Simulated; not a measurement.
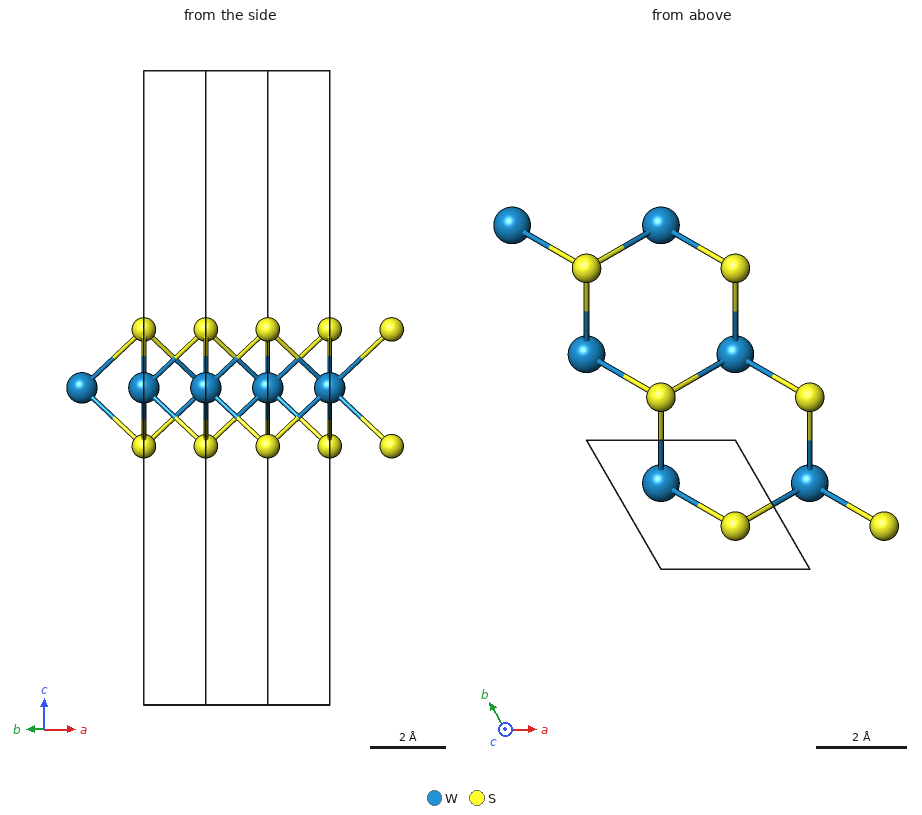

A ball-and-stick picture of a periodic sheet, seen from the side and from above. The surface normal points up in side views; the box is the simulation cell. 2×3 cells are drawn in the plane, with atoms at the edges repeated.

The cell holds 1 W, 2 S.

**Which elements lie outermost on each side?**

The top face ends in S, the bottom face in S. The two faces are alike.

**Give the thickness from the bottom atom to the top atom.**

About 3.1 Å from the lowest to the highest atom, with about 14 Å of vacuum to the next image.

**State the number of planes and their content from above.**

Three planes: S / W / S.

**How are the atoms bonded?**

The W atoms are each bonded to six S in a trigonal prismatic arrangement at about 2.5 Å. Each S has three W in a trigonal pyramidal arrangement at about 2.5 Å. Not all metal-metal contacts are counted. The bonds build WS2 layers parallel to the surface.

It goes back to a structure listed in the Materials Project. The cell was then strained or its atoms displaced on purpose. A calculation with the program used it as input.

At this level of theory the run's own cell isn't at rest (stretched, at -5 GPa and forces up to 0.9 eV/Å), so its distances can differ from those at equilibrium, the more so the softer the solid.

Timing: the PBEsol single point behind this (3 atoms in its input) needed 4.6 s (wall time) on one thread of Intel Xeon 6975P-C (Granite Rapids), with a peak memory of 0.44 GiB. Command: `dft run input.yaml --threads 1 --pin off --max-ram 2560MiB --backend cpu --events-out ev --progress --plain --runs-dir out`. The host was shared, and the program was a development build.
